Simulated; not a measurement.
# Counting the atoms in a cell of ZnGeP₂

ZnGeP₂ (space group P4̄m2, No. 115), with a = 3.769 Å and c = 5.394 Å. This is the relaxed structure, by LDA.

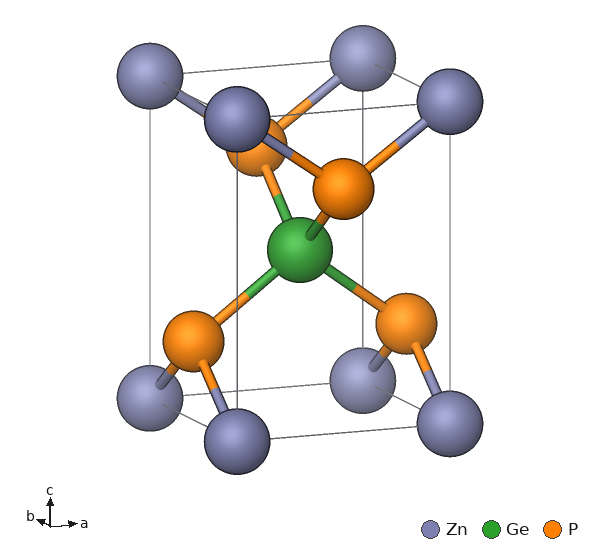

An atom on a face belongs half to this cell, one on an edge a quarter and one at a corner an eighth, since the neighbouring cells share it. That gives:

| element | place | drawn | share of each | atoms |
| --- | --- | --- | --- | --- |
| Zn | at a corner | 8 | 1/8 | 1 |
| Ge | inside | 1 | 1 | 1 |
| P | on a face | 4 | 1/2 | 2 |

So the cell holds 1 Zn, 1 Ge and 2 P, which is one formula unit of ZnGeP₂.

Its volume is 76.65 Å³ and the atoms in it weigh 199.96 u, so the density is 199.96 × 1.6605 / 76.65 = 4.33 g/cm³.

Whether ZnGeP₂ takes this structure at room conditions isn't tested here.

Measured cost: 39 s on 4 threads of AMD EPYC 9R14 (Zen 4), shared host (cell relaxation, LDA, ZnGeP2, 4 atoms, k-mesh 10×10×6, cutoff 420 eV).
